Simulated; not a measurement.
## EuCuAs: which magnetic order is lowest

Does EuCuAs prefer parallel or opposed moments?

Main program and level: unnamed code; PBEsol with U = 6 eV on Eu f; plane-wave spin-polarised DFT, collinear, default PAW files, self-consistent single point.

**What experiment says.**

For EuCuAs, hexagonal BeZrSi-type (powder, zero field, 1.5 K), “Interplay between Magnetism and Topology: Large Topological Hall Effect in an Antiferromagnetic Topological Insulator, EuCuAs” (2023, pmc:10273232) gives, by powder neutron diffraction: moment (ordered moment per Eu2+ in the helical phase) 6.95 ± 0.02 μB [refined ordered moment in an incommensurate helical structure, not a collinear state].

## 1. Set-up

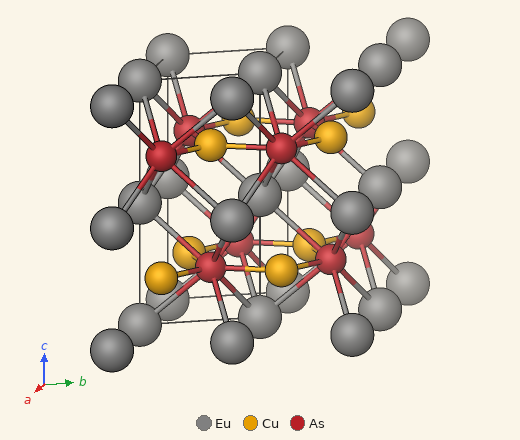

The starting structure, seen slightly off an axis (europium grey, copper orange, arsenic red). 2×2×1 cells are drawn. Bonds to atoms that aren't drawn are left out. Some periodic images of atoms are drawn too.

## 2. Order 1, typed as ferro ++

The density is converged from the given moments; the state reached depends on that start.

All moments start parallel, the simplest order.

Input file input.yaml:

```yaml
crystal:
  lattice:
    - [4.1987926088, 0.0, 0.0]
    - [-2.0993963044, 3.6362610644, 0.0]
    - [0.0, 0.0, 8.33399635]
  atoms:
    - { symbol: Eu, position: [0.0, 0.0, 0.5], spin: 7.0 }
    - { symbol: Eu, position: [0.0, 0.0, 0.0], spin: 7.0 }
    - { symbol: Cu, position: [0.66666667, 0.33333333, 0.25] }
    - { symbol: Cu, position: [0.33333333, 0.66666667, 0.75] }
    - { symbol: As, position: [0.33333333, 0.66666667, 0.25] }
    - { symbol: As, position: [0.66666667, 0.33333333, 0.75] }
magnetization:
  spin_polarized: true
kpoints:
  mp_grid: { grid: [12, 12, 6] }
hamiltonian:
  xc: pbesol
  hubbard:
    sites: [{ species: Eu, l: f, u_eff: 6.0 }]
    projectors: ortho-atomic
scf:
  occupations: { method: fermi_dirac, width: 0.05 }
checkpoint:
  write: ground.run
  compress: false
  write_wavefunctions: false
  write_every: 100000
```

Run with:

```console
> dft run input.yaml --threads 4 --pin off --max-ram 8192MiB --backend cpu --events-out ev --progress --plain --runs-dir out
```

Numbers of over 12 decimals in the logs are rounded to 6 here.

The log of the run:

```text
Engine: dft, aarch64-unknown-linux-gnu
Pseudopotentials: kind: paw
Pseudopotential: Eu, paw, valence charge 17, recommended cutoff 420 eV (normal), Eu.paw
Pseudopotential: Cu, paw, valence charge 19, recommended cutoff 420 eV (normal), Cu.paw
Pseudopotential: As, paw, valence charge 15, recommended cutoff 420 eV (normal), As.paw
Functional definition: PBEsol
  exchange = pbesol_x
  correlation = pbesol_c
Crystal: 6 atoms, lattice volume = 127.243 Å³
Basis set: ecut = 420 eV, 2457 PW (Γ)
Bands: 70, of which v1, the nominal top of the filled ones, is band 51 counted from 1 (50 counted from 0)
Symmetry: 24 space group operations
Space group: P63/mmc (ITA 194), of the structure as read, at distance tolerance 5.0e-5 Å
Magnetic group: BNS 194.263 (UNI 1493), of the structure as read, at distance tolerance 5.0e-5 Å
k-points: 76 of 864
Non-local potential: Eu, projectors of the file, l = 0: 3, l = 1: 2, l = 2: 2, l = 3: 3
Non-local potential: Cu, projectors of the file, l = 0: 3, l = 1: 2, l = 2: 3, l = 3: 1
Non-local potential: As, projectors of the file, l = 0: 2, l = 1: 2, l = 2: 3, l = 3: 1
PAW form: soft (Blöchl's): semilocal exchange-correlation on the pseudo side does not see the compensation charge
PAW frozen core: Eu, regenerated for the run's functional, and the local potential with it (the file was generated under x = pbe(κ = 0.804, μ = 0.219515), c = pbe(β = 0.066725))
PAW frozen core: Cu, regenerated for the run's functional, and the local potential with it (the file was generated under x = pbe(κ = 0.804, μ = 0.219515), c = pbe(β = 0.066725))
PAW frozen core: As, regenerated for the run's functional, and the local potential with it (the file was generated under x = pbe(κ = 0.804, μ = 0.219515), c = pbe(β = 0.066725))
PAW one-centre angular grid: Eu, 590 points (default); XC on 64 Gauss nodes
PAW one-centre angular grid: Cu, 590 points (default); XC on 64 Gauss nodes
PAW one-centre angular grid: As, 590 points (default); XC on 64 Gauss nodes
Initial density: superposition of atomic densities (chi_scale 0.1, normalization cell, long waves kept (reshape's long-wave potential 0.00 eV rms))
Initial wavefunctions: pseudopotential atomic-orbital guess
Functional: x = pbesol(κ = 0.804, μ = 0.123457), c = pbesol(β = 0.046)
SCF iter   1: F=—  HF=-40135.325094 eV  |F-HF|=—  |Δ(HF+E_count)|=         —  Δρ=8.57e-2 (↑8.57e-2 ↓6.93e-2)  dr2=2.02e1  dr2_m=1.06e0  M=14.061 μB ∫|m|=14.378 μB  β_m=0.30  ethr=3.10e-3  ⟨swp⟩=5.6  Hψ=35997  notcnv=0  defer=197
preconditioner: auto → Kerker (q_TF=auto, 2.630 Å⁻¹)  [metal: Δε(μ)=0.002 eV  Ē_g=11.075 eV  σ=0.050 eV  W_gap=0.01  n_scr=36 (ndim 8)  ℏωp=25.9 eV  f_vac=0.000  D(μ)=2.55/eV (n_scr^D=22)]
spin=Collinear: Kerker preconditioning applied to the charge; magnetization (m = ρ↑ − ρ↓) channel mixes plain (no charge-response kernel on spin).
SCF iter   2: F=—  HF=-40135.241771 eV  |F-HF|=—  |Δ(HF+E_count)|=   8.33e-2  Δρ=3.59e-2 (↑3.59e-2 ↓2.82e-2)  dr2=2.02e0  dr2_m=4.27e-1  M=14.016 μB ∫|m|=14.230 μB  β_m=0.29  ethr=3.10e-3  ⟨swp⟩=3.0  Hψ=24627  notcnv=0
SCF iter   3: F=—  HF=-40135.448145 eV  |F-HF|=—  |Δ(HF+E_count)|=   2.06e-1  Δρ=2.77e-2 (↑2.77e-2 ↓1.77e-2)  dr2=1.50e0  dr2_m=2.66e-1  M=14.059 μB ∫|m|=14.329 μB  β_m=0.44  ethr=1.98e-3  ⟨swp⟩=2.4  Hψ=18926  notcnv=0  defer=1
SCF iter   4: F=—  HF=-40136.586815 eV  |F-HF|=—  |Δ(HF+E_count)|=    1.14e0  Δρ=1.77e-2 (↑1.77e-2 ↓8.40e-3)  dr2=6.59e-1  dr2_m=8.11e-2  M=14.050 μB ∫|m|=14.373 μB  β_m=0.49  ethr=1.47e-3  ⟨swp⟩=3.2  Hψ=18915  notcnv=0
SCF iter   5: F=—  HF=-40136.851693 eV  |F-HF|=—  |Δ(HF+E_count)|=   2.65e-1  Δρ=3.64e-3 (↑3.64e-3 ↓2.78e-3)  dr2=4.98e-2  dr2_m=3.72e-3  M=14.038 μB ∫|m|=14.377 μB  β_m=0.48  ethr=6.46e-4  ⟨swp⟩=4.1  Hψ=26118  notcnv=0  defer=2
SCF iter   6: F=—  HF=-40136.842024 eV  |F-HF|=—  |Δ(HF+E_count)|=   9.67e-3  Δρ=3.74e-3 (↑3.74e-3 ↓1.88e-3)  dr2=2.14e-2  dr2_m=4.33e-3  M=14.032 μB ∫|m|=14.366 μB  β_m=0.74  ethr=4.89e-5  ⟨swp⟩=3.2  Hψ=16833  notcnv=0  defer=4
SCF iter   7: F=—  HF=-40136.866409 eV  |F-HF|=—  |Δ(HF+E_count)|=   2.44e-2  Δρ=7.82e-4 (↑7.82e-4 ↓6.95e-4)  dr2=3.70e-3  dr2_m=1.29e-4  M=14.036 μB ∫|m|=14.373 μB  β_m=0.75  ethr=2.10e-5  ⟨swp⟩=2.8  Hψ=21343  notcnv=0
SCF iter   8: F=—  HF=-40136.867886 eV  |F-HF|=—  |Δ(HF+E_count)|=   1.48e-3  Δρ=2.44e-4 (↑2.28e-4 ↓2.44e-4)  dr2=4.78e-4  dr2_m=1.29e-5  M=14.036 μB ∫|m|=14.376 μB  β_m=0.86  ethr=3.63e-6  ⟨swp⟩=2.0  Hψ=19186  notcnv=0
SCF iter   9: F=—  HF=-40136.867850 eV  |F-HF|=—  |Δ(HF+E_count)|=   3.51e-5  Δρ=1.18e-4 (↑1.18e-4 ↓9.22e-5)  dr2=8.65e-5  dr2_m=1.88e-6  M=14.037 μB ∫|m|=14.381 μB  β_m=0.79  ethr=4.69e-7  ⟨swp⟩=2.0  Hψ=17519  notcnv=0
Initial density: handed on by an earlier stage of this run
iter 1 solved again at ethr=8.34e-8 eV; its pass at ethr=9.80e-7 eV (dr2=8.51e-5 eV) is discarded
SCF iter   1: F=—  HF=-40136.867917 eV  |F-HF|=—  |Δ(HF+E_count)|=         —  Δρ=1.44e-4 (↑1.44e-4 ↓9.25e-5)  dr2=1.03e-4  dr2_m=4.03e-6  M=14.037 μB ∫|m|=14.380 μB  ethr=8.34e-8  ⟨swp⟩=2.5  Hψ=76227  notcnv=0
iteration 1: the SCF starts in the orbital order of the open f shells that the search before it chose, by its bands or by converging an SCF in each of two, with that order's moments; no other order was found more than 0.2 meV higher (one found slightly lower counts as degenerate)
preconditioner: auto → Kerker (q_TF=auto, 2.630 Å⁻¹)  [metal: Δε(μ)=0.056 eV  Ē_g=11.676 eV  σ=0.050 eV  W_gap=0.26  n_scr=36 (ndim 8)  ℏωp=25.9 eV  f_vac=0.000  D(μ)=0.76/eV (n_scr^D=2)]
spin=Collinear: Kerker preconditioning applied to the charge; magnetization (m = ρ↑ − ρ↓) channel mixes plain (no charge-response kernel on spin).
SCF iter   2: F=—  HF=-40136.867940 eV  |F-HF|=—  |Δ(HF+E_count)|=   2.32e-5  Δρ=1.86e-4 (↑1.86e-4 ↓8.36e-5)  dr2=1.15e-4  dr2_m=4.99e-6  M=14.038 μB ∫|m|=14.383 μB  β_m=0.30  ethr=8.34e-8  ⟨swp⟩=2.8  Hψ=20105  notcnv=0
SCF iter   3: F=—  HF=-40136.867888 eV  |F-HF|=—  |Δ(HF+E_count)|=   5.15e-5  Δρ=6.34e-5 (↑6.34e-5 ↓5.47e-5)  dr2=3.62e-5  dr2_m=3.02e-7  M=14.038 μB ∫|m|=14.382 μB  β_m=0.38  ethr=8.34e-8  ⟨swp⟩=2.3  Hψ=16880  notcnv=0
SCF iter   4: F=—  HF=-40136.867876 eV  |F-HF|=—  |Δ(HF+E_count)|=   1.27e-5  Δρ=4.72e-5 (↑4.72e-5 ↓3.71e-5)  dr2=2.18e-5  dr2_m=1.94e-7  M=14.038 μB ∫|m|=14.382 μB  β_m=0.45  ethr=3.55e-8  ⟨swp⟩=2.8  Hψ=17020  notcnv=0
SCF iter   5: F=—  HF=-40136.867872 eV  |F-HF|=—  |Δ(HF+E_count)|=   3.71e-6  Δρ=3.71e-5 (↑3.11e-5 ↓3.71e-5)  dr2=8.44e-6  dr2_m=7.71e-8  M=14.037 μB ∫|m|=14.382 μB  β_m=0.50  ethr=2.14e-8  ⟨swp⟩=2.0  Hψ=11370  notcnv=0
SCF iter   6: F=—  HF=-40136.867869 eV  |F-HF|=—  |Δ(HF+E_count)|=   2.73e-6  Δρ=1.61e-5 (↑1.61e-5 ↓1.16e-5)  dr2=1.82e-6  dr2_m=4.62e-8  M=14.037 μB ∫|m|=14.383 μB  β_m=0.59  ethr=8.28e-9  ⟨swp⟩=2.0  Hψ=14895  notcnv=0
SCF iter   7: F=—  HF=-40136.867869 eV  |F-HF|=—  |Δ(HF+E_count)|=   3.61e-7  Δρ=1.30e-5 (↑1.30e-5 ↓1.23e-5)  dr2=7.07e-7  dr2_m=3.96e-9  M=14.037 μB ∫|m|=14.383 μB  β_m=0.69  ethr=1.78e-9  ⟨swp⟩=2.1  Hψ=14736  notcnv=0
SCF iter   8: F=-40136.867869 eV  HF=-40136.867869 eV  |F-HF|=8.67e-9  |Δ(HF+E_count)|=   1.67e-7  Δρ=3.73e-6 (↑3.73e-6 ↓3.57e-6)  dr2=6.02e-8  dr2_m=2.52e-9  M=14.037 μB ∫|m|=14.383 μB  ethr=9.80e-11  ⟨swp⟩=2.4  Hψ=31879  notcnv=0
SCF 1 converged in 8 iterations: F = -40136.867869 eV  dr2 = 6.02e-8
  greatest PAW one-centre occupation: 1.000 electrons in one spin orbital (limit 2), on the Eu atom at site 1 (counted from 0), in its partial waves of l = 0
SCF converged after 17 iterations (9 of them in the search for the orbital order of the open f shells)
Magnetization: 14.0373 μB (58.0186 up, 43.9814 down)
Absolute magnetization: 14.3790 μB (∫|ρ↑−ρ↓|, with the PAW one-centre terms)
Spin contamination: 0.0421 ħ² per cell (⟨S²⟩ above its minimum at these occupations)
Per-site moments (μB) at R_I (Å): [(6.908863, 1.318555), (6.908863, 1.318555), (-0.021298, 0.999972), (-0.021298, 0.999972), (-0.043644, 0.999972), (-0.043644, 0.999972)]
Free energy (F): -40136.867869 eV
Harris-Foulkes:  -40136.867869 eV  (|F-HF|=8.67e-9)
Internal energy: -40136.861625 eV  (E = F + TS)
E sigma→0 (E₀):  -40136.864747 eV
Entropy (-TS):   -0.006244 eV (-1.041 meV/atom)
Fermi energy:    12.690663 eV
--- Per-component energies (eV) ---
  E_band       = -1239.350485
  E_kinetic    = 1512.369878
  E_local      = -17127.067962  (includes V_loc(G=0)·N_el)
  E_nonlocal   = 417.999838
  E_hartree    = 7848.931507
  E_xc         = -686.900798
  E_vxc        = -793.749521  (∫ρ·V_xc dr)
  E_hubbard    = 0.406590  (on-site DFT+U / exact-exchange correction)
  E_vhub       = -40.906487  (the Hubbard potential's part of the band-sum identity)
  E_paw        = -19427.086188  (= ΣΔE_a)
  E_vpaw       = -905.877062  (= ΣTr[D̂ρ^β])
  E_aug_tail   = 0.000514  (compensation charges beyond the density's cutoff)
  E_ewald      = -12679.033928
  E_core_change = 3.518924  (= ΣΔE_core)
  E_smearing   = -0.006244  (= −TS)
  E_closure    = 0.000000  (closes the sum)
  Σ components = -40136.867869   (vs F -40136.867869, Δ=0.00e0)
Occupation matrices written to <dir>
```

It took 72 s on 4 threads of Arm Neoverse V2, shared host; peak memory 1.4 GiB; 4.5 min of CPU time.

Reading the cycles: dr2 is the Hartree energy of the density residual (eV), the measure of convergence; HF is the Harris–Foulkes estimate of the energy, which meets the free energy F at convergence.

Site moment by atom:

```csv
atom,site moment (μB)
Eu1,6.91
Eu2,6.91
Cu3,-0.02
Cu4,-0.02
As5,-0.04
As6,-0.04
```

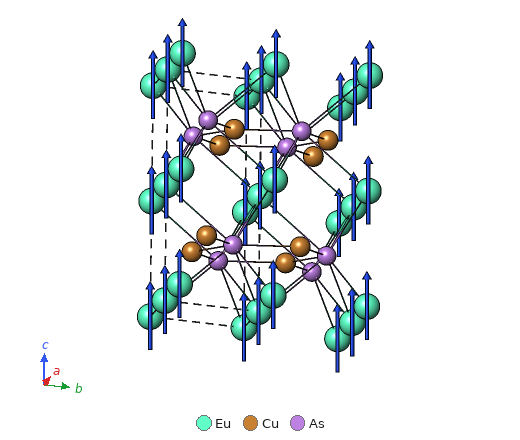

Site moment as arrows, the longest 6.91 μB. Up and down stand for the sign. Arrows give size and sign along the axis of quantisation, drawn up and down the page. Bonds to atoms that aren't drawn are left out. 2×2×1 cells are drawn. Some periodic images of atoms are drawn too.

The run ends ferromagnetic, with moments up to 6.91 μB.

## 3. Order 2, typed as antiferro +−

Opposed moments come next; the k mesh has the same density, so that energies compare.

Changes to input.yaml since step 2:

```diff
@@ -7,3 +7,3 @@
     - { symbol: Eu, position: [0.0, 0.0, 0.5], spin: 7.0 }
-    - { symbol: Eu, position: [0.0, 0.0, 0.0], spin: 7.0 }
+    - { symbol: Eu, position: [0.0, 0.0, 0.0], spin: -7.0 }
     - { symbol: Cu, position: [0.66666667, 0.33333333, 0.25] }
@@ -28 +28,6 @@
   write_every: 100000
+output:
+  write_density: true
+  write_potential: true
+  elf: true
+  volumetric_format: npy
```

The log of the run:

```text
[...]
Crystal: 6 atoms, lattice volume = 127.243 Å³
Basis set: ecut = 420 eV, 2457 PW (Γ)
Bands: 70, of which v1, the nominal top of the filled ones, is band 51 counted from 1 (50 counted from 0)
Symmetry: 12 space group operations
[...]
k-points: 100 of 864
[...]
Starting magnetic order: altermagnet, g-wave, bulk spin-momentum locking; spin-degenerate planes through Γ normal to [0 0 1], [1 -1 0], [1 2 0], [2 1 0] of the run's lattice
[...]
SCF iter   1: F=—  HF=-40135.309700 eV  |F-HF|=—  |Δ(HF+E_count)|=         —  Δρ=7.80e-2 (↑7.80e-2 ↓7.80e-2)  dr2=2.03e1  dr2_m=1.05e0  M=0.000 μB ∫|m|=14.113 μB  β_m=0.30  ethr=3.10e-3  ⟨swp⟩=5.7  Hψ=46734  notcnv=0  defer=485
[...]
SCF iter   9: F=-40136.860959 eV  HF=-40136.860959 eV  |F-HF|=6.55e-9  |Δ(HF+E_count)|=   1.46e-9  Δρ=1.62e-6 (↑1.11e-6 ↓1.62e-6)  dr2=9.51e-9  dr2_m=5.88e-10  M=-0.000 μB ∫|m|=14.322 μB  ethr=9.80e-11  ⟨swp⟩=4.3  Hψ=38684  notcnv=0
SCF 1 converged in 9 iterations: F = -40136.860959 eV  dr2 = 9.51e-9
[...]
SCF converged after 18 iterations (9 of them in the search for the orbital order of the open f shells)
Magnetization: -0.0000 μB (51.0000 up, 51.0000 down)
Absolute magnetization: 14.3360 μB (∫|ρ↑−ρ↓|, with the PAW one-centre terms)
[...]
Per-site moments (μB) at R_I (Å): [(6.915872, 1.318555), (-6.915876, 1.318555), (2.7043806128517205e-7, 0.999972), (2.7043806150818587e-7, 0.999972), (2.1330176034278684e-7, 0.999972), (2.133017601058213e-7, 0.999972)]
Free energy (F): -40136.860959 eV
[...]
Internal energy: -40136.854153 eV  (E = F + TS)
E sigma→0 (E₀):  -40136.857556 eV
Entropy (-TS):   -0.006806 eV (-1.134 meV/atom)
Fermi energy:    12.781939 eV
[...]
--- Band table (eV; the first three rows and the last of 200) ---
  k-point 0 ↑: bands = [... 47 lower, 12.1409, 12.1409, 13.1946, 13.1946, 13.3150, 13.5915, 14.1298, 14.6433, ... 15 higher]
  k-point 1 ↑: bands = [... 47 lower, 12.1888, 12.1888, 13.0896, 13.0896, 13.6375, 13.6879, 14.1294, 14.7203, ... 15 higher]
  k-point 2 ↑: bands = [... 47 lower, 12.3177, 12.3177, 12.8647, 12.8647, 13.7479, 14.0547, 14.4626, 14.9373, ... 15 higher]
  k-point 99 ↓: bands = [... 47 lower, 10.9724, 11.0151, 11.5516, 11.5516, 13.3430, 13.3430, 16.5876, 16.6352, ... 15 higher]
Occupation matrices written to <dir>
```

Wall time 96 s (4 threads); peak memory 1.6 GiB; 6.3 min of CPU time.

Site moment by atom:

```csv
atom,site moment (μB)
Eu1,6.92
Eu2,-6.92
Cu3,0.00
Cu4,0.00
As5,0.00
As6,0.00
```

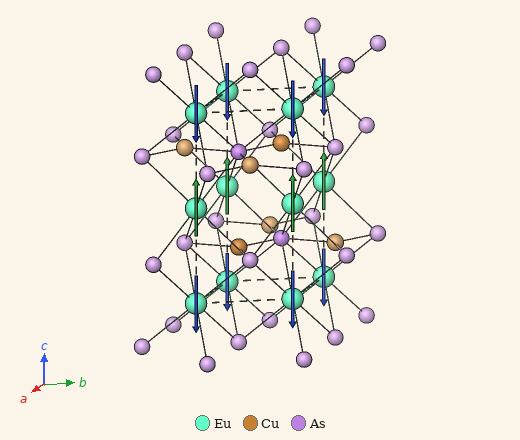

Site moment as arrows, the longest 6.92 μB. Up and down stand for the sign. Arrows give size and sign along the axis of quantisation, drawn up and down the page. The two directions have two colours. Some periodic images of atoms are drawn too.

The run ends antiferromagnetic, with moments up to 6.92 μB, 1.15 meV an atom above the first run in free energy.

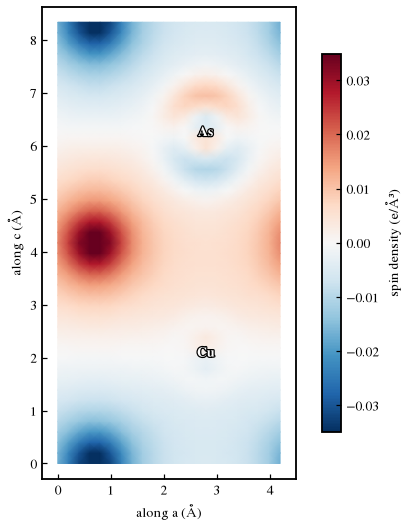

Spin density in the ac plane at fractional y = 0.333, with atoms of Cu and As within 0.2 Å of it.

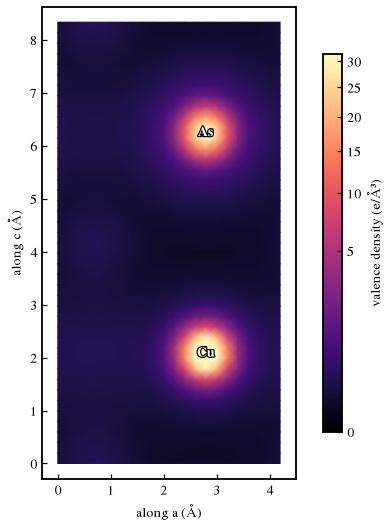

Valence density in the ac plane at fractional y = 0.333, with atoms of Cu and As within 0.2 Å of it. It is the smooth field of the valence electrons, not physical close to the nuclei. The colour scale is stretched toward low values.

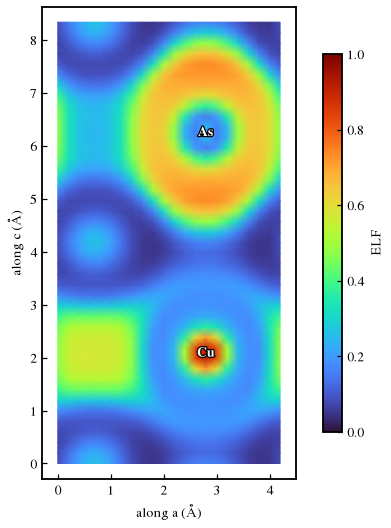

ELF in the ac plane at fractional y = 0.333, with atoms of Cu and As within 0.2 Å of it. It is the smooth field of the valence electrons, not physical close to the nuclei.

## 4. Start 3: antiferro q=(0,1/2,0) +−−+

Wavevectors q are in fractions of the reciprocal vectors of the first cell as typed.

This order needs a doubled cell of 12 atoms.

input.yaml, the sections that differ from step 3:

```yaml
crystal:
  lattice:
    - [4.1987926088, 0.0, 0.0]
    - [-4.1987926088, 7.2725221288, 0.0]
    - [0.0, 0.0, 8.33399635]
  atoms:
    - { symbol: Eu, position: [0.0, 0.0, 0.5], spin: 7.0 }
    - { symbol: Eu, position: [0.0, 0.5, 0.5], spin: -7.0 }
    - { symbol: Eu, position: [0.0, 0.0, 0.0], spin: -7.0 }
    - { symbol: Eu, position: [0.0, 0.5, 0.0], spin: 7.0 }
    - { symbol: Cu, position: [0.66666667, 0.166666665, 0.25] }
    - { symbol: Cu, position: [0.66666667, 0.666666665, 0.25] }
    - { symbol: Cu, position: [0.33333333, 0.333333335, 0.75] }
    - { symbol: Cu, position: [0.33333333, 0.833333335, 0.75] }
    - { symbol: As, position: [0.33333333, 0.333333335, 0.25] }
    - { symbol: As, position: [0.33333333, 0.833333335, 0.25] }
    - { symbol: As, position: [0.66666667, 0.166666665, 0.75] }
    - { symbol: As, position: [0.66666667, 0.666666665, 0.75] }
kpoints:
  mp_grid: { grid: [12, 6, 6] }
# magnetization, hamiltonian, scf, checkpoint: as in step 3
# output: removed
```

The log of the run:

```text
Engine: dft, aarch64-unknown-linux-gnu
Pseudopotentials: kind: paw
Pseudopotential: Eu, paw, valence charge 17, recommended cutoff 420 eV (normal), Eu.paw
Pseudopotential: Cu, paw, valence charge 19, recommended cutoff 420 eV (normal), Cu.paw
Pseudopotential: As, paw, valence charge 15, recommended cutoff 420 eV (normal), As.paw
Functional definition: PBEsol
  exchange = pbesol_x
  correlation = pbesol_c
Crystal: 12 atoms, lattice volume = 254.485 Å³
Basis set: ecut = 420 eV, 4925 PW (Γ)
[...]
SCF iter   9: F=—  HF=-80273.711059 eV  |F-HF|=—  |Δ(HF+E_count)|=   1.29e-3  Δρ=3.20e-4 (↑2.90e-4 ↓3.20e-4)  dr2=5.84e-4  dr2_m=6.64e-5  M=0.000 μB ∫|m|=28.412 μB  β_m=0.79  ethr=6.26e-7  ⟨swp⟩=2.0  Hψ=47361  notcnv=0  defer=1
SCF iter  10: F=—  HF=-80273.711164 eV  |F-HF|=—  |Δ(HF+E_count)|=   1.05e-4  Δρ=1.25e-4 (↑1.25e-4 ↓1.07e-4)  dr2=8.42e-5  dr2_m=1.58e-5  M=-0.000 μB ∫|m|=28.411 μB  β_m=0.89  ethr=2.86e-7  ⟨swp⟩=2.2  Hψ=50737  notcnv=0  defer=4
Error: SIGTERM received: cancelled by the caller after 10 completed SCF iterations
```

It took 5 min on 4 threads; peak memory 5.2 GiB.

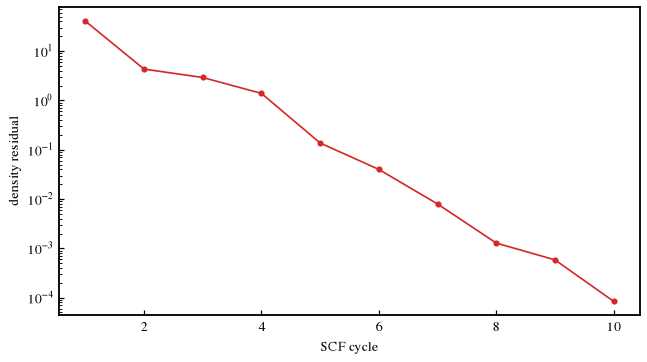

Residual by cycle in this run.

The run was cut off at its time limit.

After 10 cycles the residual stands at 8.4e-5.

The program's message: “Error: SIGTERM received: cancelled by the caller after 10 completed SCF iterations”

(Part 1 of 2 ends here.)

[Logs and program files are shortened in this print: banners, set-up blocks, solver, clock and traceback lines can be left out without a mark of their own.]

[Logs are printed without paths, hosts, clocks, repeated set-up lines and the standing remarks that a program may print on its own settings, such as how far it seeks lower states.]

[Hosts, paths, dates, database ids (printed as entryN), source tags and the programs' standing remarks are cut or masked in the printed files.]

[Where a cell is said to come from a database of computed structures, the database is the Materials Project.]
